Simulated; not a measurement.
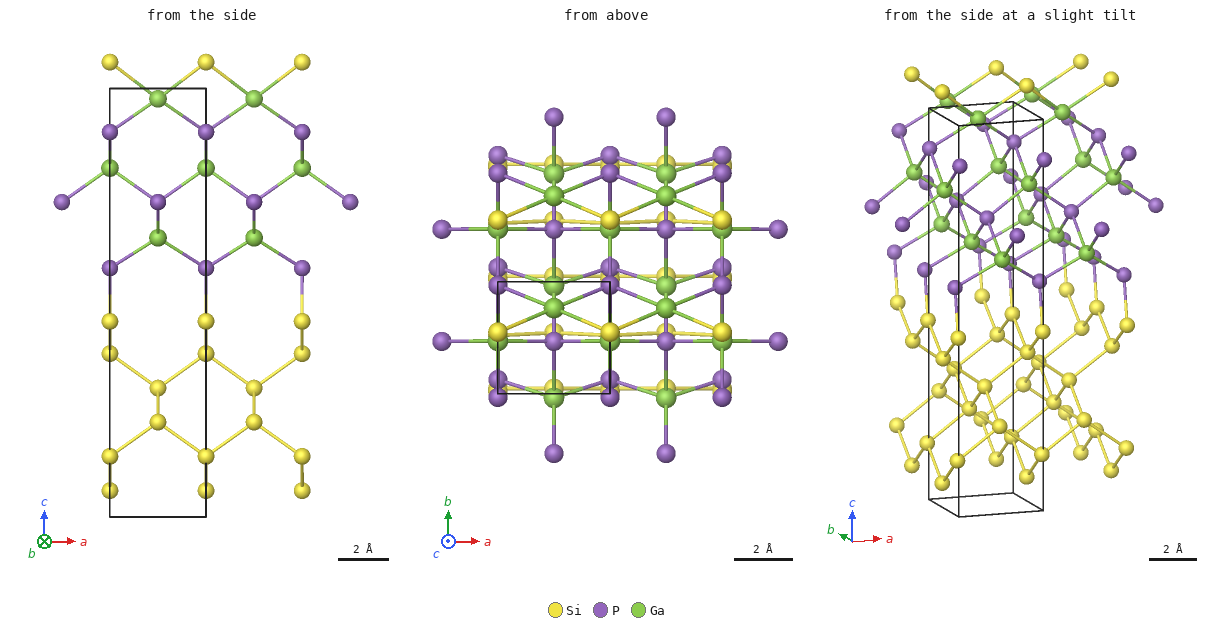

A ball-and-stick picture of a periodic stack of two materials, seen from the side, from above and from the side at a slight tilt; the box is the simulation cell in a reduced setting, and 2×2 cells are drawn in the plane (a layer on the cell's face shows at both ends).

> Name the layers and the planes on which they meet.

Si (1 0 0) (Fd-3m, 6 atoms) and GaP (1 0 0) (F-43m, 6 atoms).

> Give the in-plane cell and the period of the stack.

The in-plane vectors are 3.87 and 3.87 Å long, those of Si, to which GaP is strained; the stack repeats after 17.2 Å.

The atoms and the stacking vector were relaxed with DFT PBE, scalar-relativistic, plane waves, PAW, the in-plane cell held. The two parents, named as they started, are listed structures, not always the stable forms, and thin layers can change their stacking on relaxation.

Run time: the PBE cell relaxation behind this (12 atoms in its input) needed 7 min of wall time on 4 threads of Intel Xeon Platinum 8259CL (Skylake/Cascade Lake), with a peak memory of 1.1 GiB. The host was shared, so the time is rough. The program was a development build.
